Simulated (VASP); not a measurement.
# AgI: band edges, masses and strain, part 5 of 7

Aim: the gap of AgI, the masses at its band edges and their response to strain. The start is a computed cell from the Materials Project.

VASP 6.6.1, plane waves and PAW; the level of theory is named at each step.

So far, least gap on mesh and path (eV): step 3 (bands on a dense mesh, LDA) 0.539; step 5 (bands with spin-orbit coupling, LDA, spin-orbit coupling) 0.288.

### 8. Bands on the mesh of the strain series

Level of this step: LDA; plane waves and PAW (Ag, I) (VASP).

The unstrained gap is taken on the mesh of the strained cells, so that mesh errors cancel.

INCAR reads:

```
SYSTEM = AgI
PREC = Accurate
ENCUT = 400
EDIFF = 1E-06
NELM = 100
ISMEAR = 0
SIGMA = 0.02
LREAL = .FALSE.
ALGO = Normal
GGA = CA
NBANDS = 21
LASPH = .TRUE.
LORBIT = 11
LWAVE = .FALSE.
LCHARG = .FALSE.
KPAR = 4
ISIF = 2
```

POSCAR reads:

```
AgI
1.0
    0.0000000000      3.0845000000      3.0845000000
    3.0845000000      0.0000000000      3.0845000000
    3.0845000000      3.0845000000      0.0000000000
Ag I
1 1
Direct
    0.0000000000      0.0000000000      0.0000000000
    0.5000000000      0.5000000000      0.5000000000
```

KPOINTS reads:

```
Automatic mesh
0
Gamma
8 8 8
0 0 0
```

KPOINTS_OPT reads:

```
Line mode
16
Line-mode
Reciprocal
  0.00000000   0.00000000   0.00000000 GAMMA
  0.50000000   0.00000000   0.50000000 X

  0.50000000   0.00000000   0.50000000 X
  0.50000000   0.25000000   0.75000000 W

  0.50000000   0.25000000   0.75000000 W
  0.37500000   0.37500000   0.75000000 K

  0.37500000   0.37500000   0.75000000 K
  0.00000000   0.00000000   0.00000000 GAMMA

  0.00000000   0.00000000   0.00000000 GAMMA
  0.50000000   0.50000000   0.50000000 L

  0.50000000   0.50000000   0.50000000 L
  0.62500000   0.25000000   0.62500000 U

  0.62500000   0.25000000   0.62500000 U
  0.50000000   0.25000000   0.75000000 W

  0.50000000   0.25000000   0.75000000 W
  0.50000000   0.50000000   0.50000000 L

  0.50000000   0.50000000   0.50000000 L
  0.37500000   0.37500000   0.75000000 K

  0.62500000   0.25000000   0.62500000 U
  0.50000000   0.00000000   0.50000000 X
```

The projector-augmented-wave data sets are Ag and I (LDA family, release 64).

Started as:

```
> mpirun -np 4 vasp_std
```

The log of the run:

```text
[... set-up lines as in an earlier step ...]
 entering main loop
       N       E                     dE             d eps       ncg     rms          rms(c)
DAV:   1     0.803514020002E+02    0.80351E+02   -0.63885E+03  1242   0.586E+02
DAV:   2    -0.287840636069E+01   -0.83230E+02   -0.76923E+02  1424   0.152E+02
DAV:   3    -0.597201449483E+01   -0.30936E+01   -0.30766E+01  1454   0.290E+01
DAV:   4    -0.601225657391E+01   -0.40242E-01   -0.40237E-01  1476   0.336E+00
DAV:   5    -0.601285410927E+01   -0.59754E-03   -0.59753E-03  1513   0.345E-01    0.499E+00
DAV:   6    -0.591829474802E+01    0.94559E-01   -0.16114E-01  1348   0.522E+00    0.358E+00
DAV:   7    -0.591417703804E+01    0.41177E-02   -0.19864E-02  1433   0.691E-01    0.158E+00
DAV:   8    -0.591265575818E+01    0.15213E-02   -0.16507E-03  1406   0.281E-01    0.198E-01
DAV:   9    -0.591260195449E+01    0.53804E-04   -0.80996E-05  1647   0.102E-01    0.398E-02
DAV:  10    -0.591260339683E+01   -0.14423E-05   -0.11137E-05  1393   0.257E-02    0.110E-02
DAV:  11    -0.591260380088E+01   -0.40405E-06   -0.14600E-06  1400   0.669E-03
   1 F= -.59126038E+01 E0= -.59126038E+01  d E =-.116342E-18
 Start KPOINTS_OPT (optional k-point list driver)
k-point batch [1-29\160]
       N       E                     dE             ncg
DAV:   1     0.266876551735E+04   -0.88090E+04     1258
DAV:   2     0.315099568755E+03   -0.23537E+04     1391
DAV:   3     0.234754532633E+03   -0.80345E+02     1444
DAV:   4     0.233700974348E+03   -0.10536E+01     1602
DAV:   5     0.233686993461E+03   -0.13981E-01     1510
DAV:   6     0.233686600916E+03   -0.39254E-03     1513
DAV:   7     0.233686588917E+03   -0.11999E-04     1398
DAV:   8     0.233686588585E+03   -0.33230E-06     1000
[...]
k-point batch [146-160\160]
       N       E                     dE             ncg
DAV:   1     0.825906688379E+04   -0.65383E+04      654
DAV:   2     0.705564279179E+04   -0.12034E+04      713
DAV:   3     0.701427477788E+04   -0.41368E+02      776
DAV:   4     0.701371474353E+04   -0.56003E+00      840
DAV:   5     0.701370860289E+04   -0.61406E-02      815
DAV:   6     0.701370842938E+04   -0.17351E-03      790
DAV:   7     0.701370842362E+04   -0.57631E-05      752
DAV:   8     0.701370842344E+04   -0.17664E-06      516
```

It took 10 s on 4 MPI ranks of Intel Xeon 6975P-C (Granite Rapids), shared host; peak memory 0.62 GiB.

OUTCAR, selected parts (step 8):

```text
   k-points           NKPTS =     29   k-points in BZ     NKDIM =     29   number of bands    NBANDS=     21

   NELECT =      18.0000    total number of electrons

 E-fermi :   4.4372

 k-point     1 :       0.0000    0.0000    0.0000
  band No.  band energies     occupation
    ...
      5       1.2005      2.00000
      6       1.2005      2.00000
      7       3.0453      2.00000
      8       3.0453      2.00000
      9       3.0453      2.00000
     10       5.0698      0.00000
     11      12.4441      0.00000
     12      12.4441      0.00000
     13      12.4441      0.00000
     14      13.4723      0.00000
    ...

  Total       -1.9479965     -1.9479965     -1.9479965      0.0000000     -0.0000000      0.0000000
  in kB      -53.1758491    -53.1758491    -53.1758491      0.0000000     -0.0000000      0.0000000
  external PRESSURE =     -53.1758491 kB  Pullay stress =       0.0000000 kB

  FREE ENERGIE OF THE ION-ELECTRON SYSTEM (eV)
  ---------------------------------------------------
  free  energy   TOTEN  =        -5.9126038009 eV

  energy  without entropy=       -5.9126038009  energy(sigma->0) =       -5.91260380

[... 8 parts as in an earlier step ...]

[... 9 further parts left out ...]
```

This step gave:

* SCF cycles: 11
* bands: 21
* irreducible k-points: 29
* free energy (TOTEN): -5.913 eV
* Fermi energy: 4.437 eV
* pressure: -5.318 GPa
* least gap on mesh and path: 0.5389 eV
* least direct gap on mesh and path: 2.024 eV
* valence top at k: 0.5, 0.5, 0.5

Electronic bands along the path, in eV, zero at the valence-band top; v1 is the highest filled band, c1 the lowest empty one:

```
    point     v4     v3     v2     v1    c1    c2    c3    c4
        Γ  -3.12  -1.27  -1.27  -1.27  0.75  8.12  8.12  8.12
        X  -2.84  -2.69  -2.33  -2.33  0.54  5.56  9.01  9.63
        W  -2.78  -2.51  -2.51  -1.93  2.94  5.80  6.89  6.89
        K  -2.87  -2.58  -2.38  -1.25  1.96  5.94  7.71  7.82
        Γ  -3.12  -1.27  -1.27  -1.27  0.75  8.12  8.12  8.12
        L  -2.92  -2.59   0.00   0.00  3.25  5.27  5.27  5.66
        U  -2.87  -2.58  -2.38  -1.25  1.96  5.94  7.71  7.82
        W  -2.78  -2.51  -2.51  -1.93  2.94  5.80  6.89  6.89
        L  -2.92  -2.59   0.00   0.00  3.25  5.27  5.27  5.66
        K  -2.87  -2.58  -2.38  -1.25  1.96  5.94  7.71  7.82
jump to U  -2.87  -2.58  -2.38  -1.25  1.96  5.94  7.71  7.82
        X  -2.84  -2.69  -2.33  -2.33  0.54  5.56  9.01  9.63
```

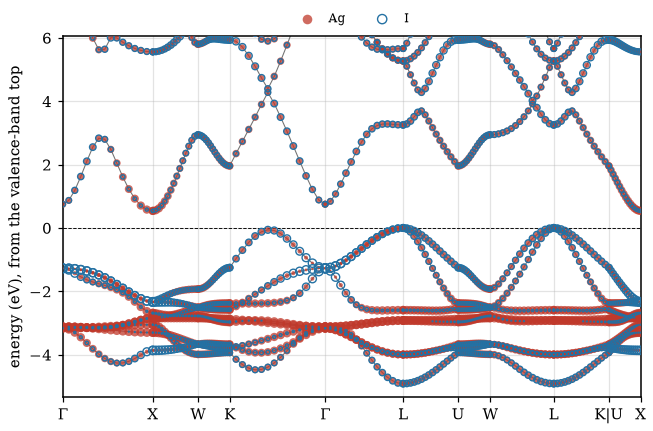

Electronic bands along the path; dots are coloured as in the legend, and their area grows with the weight.

On this path the gap is indirect, 0.54 eV, with the valence top at L and the conduction bottom at X. The least direct gap is 2.02 eV.

### 9. Strained cell, atoms relaxed, strain hydrostatic -0.5 %

Strain can move atoms inside the cell where symmetry leaves them free, so a relaxation comes before the gap is read.

INCAR, as its differences from that of step 8:

```diff
@@ -10,3 +10,3 @@
 GGA = CA
-NBANDS = 21
+NBANDS = 15
 LASPH = .TRUE.
@@ -16,2 +16,5 @@
 KPAR = 4
+IBRION = 2
+NSW = 30
 ISIF = 2
+EDIFFG = -0.003
```

POSCAR reads:

```
AgI
1.0
    0.0000000000      3.0690775000      3.0690775000
    3.0690775000      0.0000000000      3.0690775000
    3.0690775000      3.0690775000      0.0000000000
Ag I
1 1
Direct
    0.0000000000      0.0000000000      0.0000000000
    0.5000000000      0.5000000000      0.5000000000
```

KPOINTS is that of step 8.

Started as:

```
> mpirun -np 4 vasp_std
```

The log of the run:

```text
[... set-up lines as in an earlier step ...]
 entering main loop
       N       E                     dE             d eps       ncg     rms          rms(c)
DAV:   1     0.752775017603E+02    0.75278E+02   -0.68931E+03   910   0.825E+02
DAV:   2    -0.344136365290E+01   -0.78719E+02   -0.73543E+02  1010   0.182E+02
DAV:   3    -0.600716980285E+01   -0.25658E+01   -0.25595E+01  1052   0.347E+01
DAV:   4    -0.604078564345E+01   -0.33616E-01   -0.33614E-01  1316   0.396E+00
DAV:   5    -0.604097197296E+01   -0.18633E-03   -0.18633E-03  1122   0.212E-01    0.522E+00
DAV:   6    -0.594476121472E+01    0.96211E-01   -0.27319E-01  1003   0.737E+00    0.380E+00
DAV:   7    -0.594133072094E+01    0.34305E-02   -0.30933E-02   968   0.116E+00    0.158E+00
DAV:   8    -0.593991520247E+01    0.14155E-02   -0.18698E-03  1122   0.419E-01    0.272E-01
DAV:   9    -0.593982644094E+01    0.88762E-04   -0.20000E-04  1052   0.182E-01    0.404E-02
DAV:  10    -0.593982862404E+01   -0.21831E-05   -0.13507E-05  1066   0.384E-02    0.158E-02
DAV:  11    -0.593982985178E+01   -0.12277E-05   -0.30576E-06  1024   0.103E-02    0.665E-03
DAV:  12    -0.593982969819E+01    0.15358E-06   -0.33856E-07   617   0.432E-03
   1 F= -.59398297E+01 E0= -.59398297E+01  d E =-.593983E+01
 curvature:   0.00 expect dE= 0.000E+00 dE for cont linesearch  0.000E+00
 trial: gam= 0.00000 g(F)=  0.937E-61 g(S)=  0.000E+00 ort = 0.000E+00 (trialstep = 0.100E+01)
 search vector abs. value=  0.100E-09
 reached required accuracy - stopping structural energy minimisation
```

It took 2.8 s on 4 MPI ranks; peak memory 0.53 GiB.

OUTCAR, selected parts (step 9):

```text
   ENCUT  =  400.0 eV  29.40 Ry    5.42 a.u.   7.08  7.08  7.08*2*pi/ulx,y,z

   NELECT =      18.0000    total number of electrons

 E-fermi :   4.6486

 k-point     1 :       0.0000    0.0000    0.0000
  band No.  band energies     occupation
    ...
      5       1.3319      2.00000
      6       1.3319      2.00000
      7       3.2005      2.00000
      8       3.2005      2.00000
      9       3.2005      2.00000
     10       5.2792      0.00000
     11      12.6306      0.00000
     12      12.6306      0.00000
     13      12.6306      0.00000
     14      13.6241      0.00000
    ...

  Total       -1.7802600     -1.7802600     -1.7802600     -0.0000000      0.0000000      0.0000000
  in kB      -49.3333338    -49.3333338    -49.3333338     -0.0000000      0.0000000      0.0000000
  external PRESSURE =     -49.3333338 kB  Pullay stress =       0.0000000 kB

 POSITION                                       TOTAL-FORCE (eV/Angst)
 -----------------------------------------------------------------------------------
      0.00000      0.00000      0.00000         0.000000      0.000000      0.000000
      3.06908      3.06908      3.06908        -0.000000     -0.000000     -0.000000
 -----------------------------------------------------------------------------------
    total drift:                                0.000000      0.000000      0.000000

  FREE ENERGIE OF THE ION-ELECTRON SYSTEM (eV)
  ---------------------------------------------------
  free  energy   TOTEN  =        -5.9398296982 eV

  energy  without entropy=       -5.9398296982  energy(sigma->0) =       -5.93982970

[... 5 parts as in an earlier step ...]

[... 12 further parts left out ...]
```

The forces vanish from the start, and no atom moves.

This step gave:

```
SCF cycles                     : 12
bands                          : 15
free energy (TOTEN)            : -5.940 eV
Fermi energy                   : 4.649 eV
pressure                       : -4.933 GPa
valence top at k               : 0.5, 0, 0
gap on the k-mesh              : 0.5011 eV
least direct gap on the k-mesh : 2.079 eV
```

### 10. Bands of the strained cell, strain hydrostatic -0.5 %

The gap is read at the strained, relaxed geometry.

INCAR, as its differences from that of step 9:

```diff
@@ -10,3 +10,3 @@
 GGA = CA
-NBANDS = 15
+NBANDS = 21
 LASPH = .TRUE.
@@ -16,5 +16,2 @@
 KPAR = 4
-IBRION = 2
-NSW = 30
 ISIF = 2
-EDIFFG = -0.003
```

POSCAR is that of step 9.

KPOINTS is that of step 9.

KPOINTS_OPT is that of step 8.

Started as:

```
> mpirun -np 4 vasp_std
```

The log of the run:

```text
[... set-up lines as in an earlier step ...]
 entering main loop
       N       E                     dE             d eps       ncg     rms          rms(c)
DAV:   1     0.816084833374E+02    0.81608E+02   -0.65154E+03  1258   0.596E+02
DAV:   2    -0.285871275502E+01   -0.84467E+02   -0.78164E+02  1442   0.153E+02
DAV:   3    -0.600105020046E+01   -0.31423E+01   -0.31233E+01  1444   0.296E+01
DAV:   4    -0.604023015400E+01   -0.39180E-01   -0.39173E-01  1499   0.338E+00
DAV:   5    -0.604095440848E+01   -0.72425E-03   -0.72425E-03  1459   0.409E-01    0.520E+00
DAV:   6    -0.594545272079E+01    0.95502E-01   -0.16463E-01  1373   0.527E+00    0.371E+00
DAV:   7    -0.594137637447E+01    0.40763E-02   -0.20020E-02  1423   0.693E-01    0.163E+00
DAV:   8    -0.593987878278E+01    0.14976E-02   -0.15796E-03  1426   0.275E-01    0.194E-01
DAV:   9    -0.593982814507E+01    0.50638E-04   -0.79745E-05  1632   0.101E-01    0.395E-02
DAV:  10    -0.593982936544E+01   -0.12204E-05   -0.10172E-05  1378   0.249E-02    0.107E-02
DAV:  11    -0.593982974777E+01   -0.38232E-06   -0.14209E-06  1362   0.655E-03
   1 F= -.59398297E+01 E0= -.59398297E+01  d E =-.815208E-44
 Start KPOINTS_OPT (optional k-point list driver)
k-point batch [1-29\160]
       N       E                     dE             ncg
DAV:   1     0.275344219803E+04   -0.94390E+04     1258
DAV:   2     0.387161063551E+03   -0.23663E+04     1401
DAV:   3     0.303314502657E+03   -0.83847E+02     1490
DAV:   4     0.302300386385E+03   -0.10141E+01     1507
DAV:   5     0.302284630580E+03   -0.15756E-01     1579
DAV:   6     0.302284187234E+03   -0.44335E-03     1433
DAV:   7     0.302284174257E+03   -0.12977E-04     1489
DAV:   8     0.302284173913E+03   -0.34424E-06      989
[...]
k-point batch [146-160\160]
       N       E                     dE             ncg
DAV:   1     0.855304709994E+04   -0.66535E+04      654
DAV:   2     0.735006942660E+04   -0.12030E+04      710
DAV:   3     0.730928346685E+04   -0.40786E+02      799
DAV:   4     0.730874397128E+04   -0.53950E+00      780
DAV:   5     0.730873330406E+04   -0.10667E-01      830
DAV:   6     0.730873299195E+04   -0.31211E-03      760
DAV:   7     0.730873298211E+04   -0.98399E-05      791
DAV:   8     0.730873298185E+04   -0.26407E-06      519
```

Run time: 11 s. Hardware: 4 MPI ranks; peak memory 0.62 GiB.

From OUTCAR (step 10):

```text
   NELECT =      18.0000    total number of electrons

 E-fermi :   4.7068

 k-point     1 :       0.0000    0.0000    0.0000
  band No.  band energies     occupation
    ...
      5       1.3319      2.00000
      6       1.3319      2.00000
      7       3.2002      2.00000
      8       3.2002      2.00000
      9       3.2002      2.00000
     10       5.2791      0.00000
     11      12.6305      0.00000
     12      12.6305      0.00000
     13      12.6305      0.00000
     14      13.6241      0.00000
    ...

  Total       -1.7765837     -1.7765837     -1.7765837      0.0000000      0.0000000      0.0000000
  in kB      -49.2314589    -49.2314589    -49.2314589      0.0000000      0.0000000      0.0000000
  external PRESSURE =     -49.2314589 kB  Pullay stress =       0.0000000 kB

 POSITION                                       TOTAL-FORCE (eV/Angst)
 -----------------------------------------------------------------------------------
      0.00000      0.00000      0.00000         0.000000     -0.000000      0.000000
      3.06908      3.06908      3.06908        -0.000000      0.000000     -0.000000
 -----------------------------------------------------------------------------------
    total drift:                                0.000000      0.000000      0.000000

  FREE ENERGIE OF THE ION-ELECTRON SYSTEM (eV)
  ---------------------------------------------------
  free  energy   TOTEN  =        -5.9398297478 eV

  energy  without entropy=       -5.9398297478  energy(sigma->0) =       -5.93982975

[... 8 parts as in an earlier step ...]

[... 9 further parts left out ...]
```

Numbers from this step:

| Property | Result |
| --- | --- |
| SCF cycles | 11 |
| bands | 21 |
| Fermi energy | 4.707 eV |
| pressure | -4.923 GPa |
| least gap on mesh and path | 0.5011 eV |
| least direct gap on mesh and path | 2.079 eV |
| valence top at k | 0.5, 0.5, 0.5 |

Electronic bands along the path, in eV, zero at the valence-band top; v1 is the highest filled band, c1 the lowest empty one:

```
    point     v4     v3     v2     v1    c1    c2    c3    c4
        Γ  -3.18  -1.31  -1.31  -1.31  0.76  8.12  8.12  8.12
        X  -2.89  -2.73  -2.40  -2.40  0.50  5.52  9.08  9.69
        W  -2.82  -2.57  -2.57  -1.98  2.96  5.80  6.89  6.89
        K  -2.93  -2.63  -2.43  -1.29  1.94  5.94  7.73  7.85
        Γ  -3.18  -1.31  -1.31  -1.31  0.76  8.12  8.12  8.12
        L  -2.97  -2.64   0.00   0.00  3.21  5.24  5.24  5.74
        U  -2.93  -2.63  -2.43  -1.29  1.94  5.94  7.73  7.85
        W  -2.82  -2.57  -2.57  -1.98  2.96  5.80  6.89  6.89
        L  -2.97  -2.64   0.00   0.00  3.21  5.24  5.24  5.74
        K  -2.93  -2.63  -2.43  -1.29  1.94  5.94  7.73  7.85
jump to U  -2.93  -2.63  -2.43  -1.29  1.94  5.94  7.73  7.85
        X  -2.89  -2.73  -2.40  -2.40  0.50  5.52  9.08  9.69
```

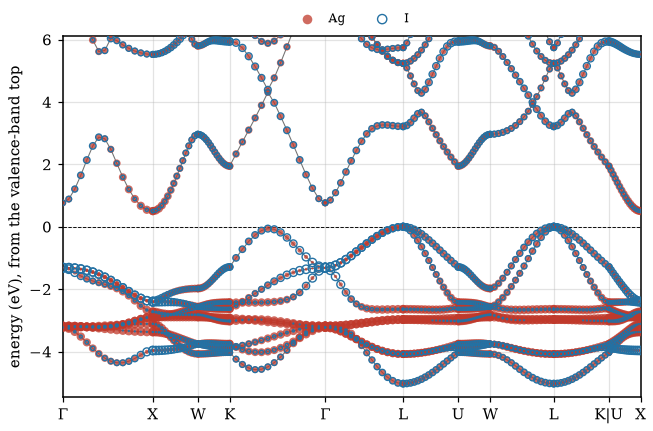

Electronic bands along the path; dots are coloured as in the legend, and their area grows with the weight.

For the least gap on mesh and path, step 8 gave 0.539 eV; this run, with strain hydrostatic -0.5 %, gives 0.501 eV.

### 11. Strained cell, atoms relaxed, strain hydrostatic 0.5 %

INCAR, as its differences from that of step 10:

```diff
@@ -10,3 +10,3 @@
 GGA = CA
-NBANDS = 21
+NBANDS = 15
 LASPH = .TRUE.
@@ -16,2 +16,5 @@
 KPAR = 4
+IBRION = 2
+NSW = 30
 ISIF = 2
+EDIFFG = -0.003
```

POSCAR reads:

```
AgI
1.0
    0.0000000000      3.0999225000      3.0999225000
    3.0999225000      0.0000000000      3.0999225000
    3.0999225000      3.0999225000      0.0000000000
Ag I
1 1
Direct
    0.0000000000      0.0000000000      0.0000000000
    0.5000000000      0.5000000000      0.5000000000
```

KPOINTS is that of step 10.

Started as:

```
> mpirun -np 4 vasp_std
```

The log of the run:

```text
[... set-up lines as in an earlier step ...]
 entering main loop
       N       E                     dE             d eps       ncg     rms          rms(c)
DAV:   1     0.728456707925E+02    0.72846E+02   -0.68409E+03   926   0.825E+02
DAV:   2    -0.350650507728E+01   -0.76352E+02   -0.71886E+02  1080   0.180E+02
DAV:   3    -0.594972317770E+01   -0.24432E+01   -0.24390E+01  1031   0.334E+01
DAV:   4    -0.598235438312E+01   -0.32631E-01   -0.32630E-01  1315   0.379E+00
[...]
DAV:  10    -0.588300523612E+01   -0.26724E-05   -0.16079E-05  1066   0.419E-02    0.167E-02
DAV:  11    -0.588300656842E+01   -0.13323E-05   -0.32934E-06  1045   0.105E-02    0.644E-03
DAV:  12    -0.588300641002E+01    0.15840E-06   -0.36443E-07   610   0.445E-03
   1 F= -.58830064E+01 E0= -.58830064E+01  d E =-.588301E+01
[...]
reached required accuracy - stopping structural energy minimisation
```

Wall time 3.6 s (4 MPI ranks); peak memory 0.57 GiB.

From OUTCAR (step 11):

```text
  Total       -2.1129359     -2.1129359     -2.1129359      0.0000000      0.0000000      0.0000000
  in kB      -56.8217241    -56.8217241    -56.8217241      0.0000000      0.0000000      0.0000000
  external PRESSURE =     -56.8217241 kB  Pullay stress =       0.0000000 kB

 POSITION                                       TOTAL-FORCE (eV/Angst)
 -----------------------------------------------------------------------------------
      0.00000      0.00000      0.00000         0.000000      0.000000      0.000000
      3.09992      3.09992      3.09992        -0.000000     -0.000000     -0.000000
 -----------------------------------------------------------------------------------
    total drift:                               -0.000000      0.000000      0.000000

  FREE ENERGIE OF THE ION-ELECTRON SYSTEM (eV)
  ---------------------------------------------------
  free  energy   TOTEN  =        -5.8830064100 eV

  energy  without entropy=       -5.8830064100  energy(sigma->0) =       -5.88300641

[... 2 parts as in an earlier step ...]

[... 2 further parts left out ...]
[key lines of the parts left out:]
E-fermi :   4.2373
```

The forces vanish from the start, and no atom moves.

(Continued in part 6 of 7.)

[Lines on the potential files, build, host, timing and source positions are cut from VASP's logs without a mark.]

[Logs are printed without paths, hosts, clocks, repeated set-up lines and the standing remarks that a program may print on its own settings, such as how far it seeks lower states.]

[Hosts, paths, dates, database ids (printed as entryN), source tags and the programs' standing remarks are cut or masked in the printed files.]

[In band tables of VASP the shares of atoms and orbitals are scaled to a sum of 1 inside the atoms' spheres.]
